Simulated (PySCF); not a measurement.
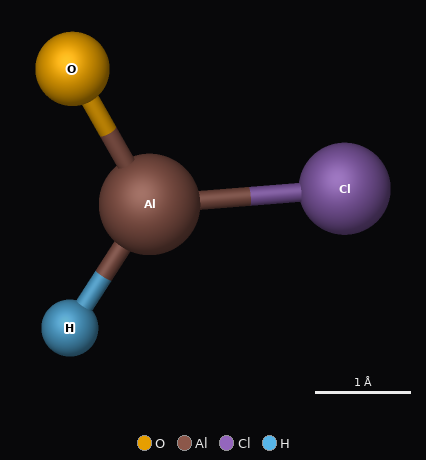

The structure (ball-and-stick view, seen at a tilt). Sticks mark near contacts. Bond lengths as drawn: Al–Cl 2.08 Å, Al–H 1.57 Å and Al–O 1.73 Å.

## Single-point calculation, with input and output: AlHClO

System: AlHClO, multiplicity 2.
Method: PBE/STO-3G, UKS (PySCF 2.14.0).

The geometry comes from this level: PBE0-D4/def2-TZVP.

Input file (job.py)
```python
# [O][AlH][Cl]
from pyscf import gto, dft

system = gto.Mole()
system.atom = [
    ('O', (0.290600, -1.035900, 1.350600)),
    ('Al', (0.118400, 0.049000, 0.015600)),
    ('Cl', (-1.573200, -0.210600, -1.168800)),
    ('H', (1.219700, 1.137300, -0.217800)),
]
system.verbose = 4
system.spin = 1
system.max_memory = 1860
system.basis = 'sto-3g'
system.charge = 0
system.build()

mf = dft.UKS(system, xc='pbe')
mf.grids.level = 5
mf.conv_tol = 1e-10
mf.kernel()
if not mf.converged:
    mf = mf.newton().run(mf.mo_coeff, mf.mo_occ)

energy = mf.e_tot
print('E = %.10f Eh' % energy)
```

Launch command:
```bash
OMP_NUM_THREADS=1 python job.py
```

The program's output
```
PySCF version 2.14.0

[INPUT] num. atoms = 4
[INPUT] num. electrons = 39
[INPUT] charge = 0
[INPUT] spin (= nelec alpha-beta = 2S) = 1
[INPUT] symmetry False subgroup None
[INPUT] Mole.unit = angstrom
[INPUT] Symbol           X                Y                Z      unit          X                Y                Z       unit  Magmom
[INPUT]  1 O      0.290600000000  -1.035900000000   1.350600000000 AA    0.549154411799  -1.957567292437   2.552264103838 Bohr   0.0
[INPUT]  2 Al     0.118400000000   0.049000000000   0.015600000000 AA    0.223743573149   0.092596580104   0.029479727543 Bohr   0.0
[INPUT]  3 Cl    -1.573200000000  -0.210600000000  -1.168800000000 AA   -2.972917139166  -0.397976321833  -2.208711894392 Bohr   0.0
[INPUT]  4 H      1.219700000000   1.137300000000  -0.217800000000 AA    2.304898954132   2.149185521468  -0.411582349930 Bohr   0.0

nuclear repulsion = 118.890581295633
number of shells = 14
number of NR pGTOs = 72
number of NR cGTOs = 24
basis = sto-3g
ecp = {}

******** <class 'pyscf.dft.uks.UKS'> ********
method = UKS
initial guess = minao
damping factor = 0
level_shift factor = 0
DIIS = <class 'pyscf.scf.diis.CDIIS'>
diis_start_cycle = 1
diis_space = 8
diis_damp = 0
SCF conv_tol = 1e-10
SCF conv_tol_grad = None
SCF max_cycles = 50
direct_scf = True
direct_scf_tol = 1e-13
number electrons alpha = 20  beta = 19
XC library pyscf.dft.libxc version 7.0.0
    S. Lehtola, C. Steigemann, M. J.T. Oliveira, and M. A.L. Marques.,  SoftwareX 7, 1–5 (2018)
XC functionals = pbe
    J. P. Perdew, K. Burke, and M. Ernzerhof.,  Phys. Rev. Lett. 77, 3865 (1996)
    J. P. Perdew, K. Burke, and M. Ernzerhof.,  Phys. Rev. Lett. 78, 1396 (1997)
    J. P. Perdew, K. Burke, and M. Ernzerhof.,  Phys. Rev. Lett. 77, 3865 (1996)
    J. P. Perdew, K. Burke, and M. Ernzerhof.,  Phys. Rev. Lett. 78, 1396 (1997)
radial grids:
    Treutler-Ahlrichs [JCP 102, 346 (1995); DOI:10.1063/1.469408] (M4) radial grids

becke partition: Becke, JCP 88, 2547 (1988); DOI:10.1063/1.454033
pruning grids: <function nwchem_prune>
grids dens level: 5
symmetrized grids: False
atomic radii adjust function: <function treutler_atomic_radii_adjust>
small_rho_cutoff = 0
Set gradient conv threshold to 1e-05
tot grids = 152616
init E= -768.669765502135
  alpha nocc = 20  HOMO = -0.344708944332161  LUMO = 0.0129377908165296
  beta  nocc = 19  HOMO = -0.370898217099403  LUMO = -0.344708944332161

WARN: HOMO -0.344708944332161 >= LUMO -0.344708944332161

cycle= 1 E= -768.631431756613  delta_E= 0.0383  |g|= 0.644  |ddm|=  1.8
  alpha nocc = 20  HOMO = 0.145199108635165  LUMO = 0.210998954540864
  beta  nocc = 19  HOMO = 0.00609703688342778  LUMO = 0.158957939044122
  HOMO = 0.145199108635  LUMO = 0.158957939044  gap/eV = 0.37440
cycle= 2 E= -762.497713336051  delta_E= 6.13  |g|= 2.09  |ddm|= 4.63
  alpha nocc = 20  HOMO = -0.102132431395903  LUMO = 0.115557581028554
  beta  nocc = 19  HOMO = -0.0945132380335994  LUMO = -0.0861126664932695
  HOMO = -0.0945132380336  LUMO = -0.0861126664933  gap/eV = 0.22859
cycle= 3 E= -769.036998536007  delta_E= -6.54  |g|= 0.187  |ddm|= 4.32
  alpha nocc = 20  HOMO = -0.0859325588897332  LUMO = 0.133911303942721
  beta  nocc = 19  HOMO = -0.0673528104212124  LUMO = -0.02766191576476
  HOMO = -0.0673528104212  LUMO = -0.0276619157648  gap/eV = 1.08004
cycle= 4 E= -769.057476402397  delta_E= -0.0205  |g|= 0.148  |ddm|= 0.752
  alpha nocc = 20  HOMO = -0.12297030901827  LUMO = 0.112930008183127
  beta  nocc = 19  HOMO = -0.100618171405888  LUMO = -0.0556296368592728
  HOMO = -0.100618171406  LUMO = -0.0556296368593  gap/eV = 1.22420
cycle= 5 E= -769.078118595265  delta_E= -0.0206  |g|= 0.0497  |ddm|= 0.274
  alpha nocc = 20  HOMO = -0.139704409775807  LUMO = 0.111522945920148
  beta  nocc = 19  HOMO = -0.113331397438969  LUMO = -0.0671290860438453
  HOMO = -0.113331397439  LUMO = -0.0671290860438  gap/eV = 1.25723
cycle= 6 E= -769.080406921549  delta_E= -0.00229  |g|= 0.00225  |ddm|= 0.0929
  alpha nocc = 20  HOMO = -0.138561255069822  LUMO = 0.112666974740018
  beta  nocc = 19  HOMO = -0.112367457087821  LUMO = -0.0671244066336378
  HOMO = -0.112367457088  LUMO = -0.0671244066336  gap/eV = 1.23113
cycle= 7 E= -769.080409162702  delta_E= -2.24e-06  |g|= 0.00197  |ddm|= 0.00892
  alpha nocc = 20  HOMO = -0.139093741594983  LUMO = 0.112348916231861
  beta  nocc = 19  HOMO = -0.112910421753879  LUMO = -0.0676901508749598
  HOMO = -0.112910421754  LUMO = -0.067690150875  gap/eV = 1.23051
cycle= 8 E= -769.080413464228  delta_E= -4.3e-06  |g|= 0.000237  |ddm|= 0.00451
  alpha nocc = 20  HOMO = -0.139097861198085  LUMO = 0.112415623707348
  beta  nocc = 19  HOMO = -0.112944150155532  LUMO = -0.0677385563691699
  HOMO = -0.112944150156  LUMO = -0.0677385563692  gap/eV = 1.23011
cycle= 9 E= -769.080413550298  delta_E= -8.61e-08  |g|= 3.49e-05  |ddm|= 0.000791
  alpha nocc = 20  HOMO = -0.139091609822473  LUMO = 0.112426561785649
  beta  nocc = 19  HOMO = -0.112947112431341  LUMO = -0.0677364183501457
  HOMO = -0.112947112431  LUMO = -0.0677364183501  gap/eV = 1.23025
cycle= 10 E= -769.080413553134  delta_E= -2.84e-09  |g|= 6.43e-06  |ddm|= 0.00017
  alpha nocc = 20  HOMO = -0.139089811358462  LUMO = 0.112427376259705
  beta  nocc = 19  HOMO = -0.112945998125889  LUMO = -0.0677344193736366
  HOMO = -0.112945998126  LUMO = -0.0677344193736  gap/eV = 1.23027
cycle= 11 E= -769.080413553188  delta_E= -5.39e-11  |g|= 8.46e-07  |ddm|= 1.73e-05
  alpha nocc = 20  HOMO = -0.139090194002927  LUMO = 0.112427583489379
  beta  nocc = 19  HOMO = -0.112946468532866  LUMO = -0.0677348572888751
  HOMO = -0.112946468533  LUMO = -0.0677348572889  gap/eV = 1.23027
```

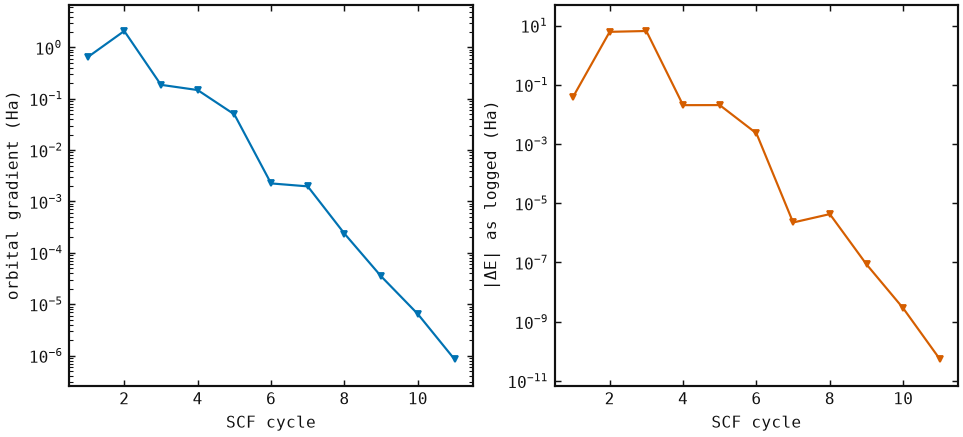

Convergence of the self-consistent field: orbital gradient and size of the energy change against the SCF cycle. The residual comes down, with one marked jump up, by a factor of about 3, at step 2.

```
Extra cycle  E= -769.080413553189  delta_E= -5.68e-13  |g|= 1.11e-06  |ddm|= 5.09e-06
converged SCF energy = -769.080413553189  <S^2> = 0.75381683  2S+1 = 2.0038132
E = -769.0804135532 Eh
```

Results in brief

```tsv
quantity	value
outcome	converged
total energy	−769.080414 hartree
basis functions	24
⟨S²⟩	0.754
dipole moment	2.26 D
hardware	1 thread of Intel Xeon @ 2.90GHz (Ice Lake), 16 GiB of memory available, shared host
wall time	5.1 s
peak memory	0.22 GiB
```

Notes

Also noted for this run: the logged alpha LUMO, the gap or both are in doubt.
